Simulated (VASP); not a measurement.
# Heat capacity of MgAl₂C₂ from its phonons

MgAl₂C₂ in the trigonal space group P3̄m1; a = 3.376 Å and c = 5.769 Å. The phonons behind the curve were computed with PBEsol in VASP by finite displacements in a supercell (a plane-wave cutoff of 480 eV and 5 × 5 × 5 k-points in the supercell).

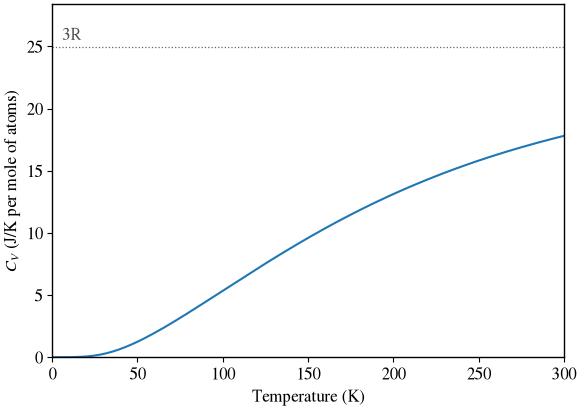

At 300 K the heat capacity is 17.6 J/K per mole of atoms, 71 % of the classical 3R = 24.9. It passes half of the classical value at 190 K. The highest phonon frequency is 817 cm⁻¹, which corresponds to 1176 K: far below that temperature the stiffest modes are hardly excited. All of this is harmonic, at constant volume.

Measured cost: 39 min on 4 MPI ranks of AMD EPYC 7R43 (Zen 3), shared host (VASP, finite displacements, PBEsol, MgAl2C2, 20 atoms, k-mesh 5×5×5, cutoff 480 eV).
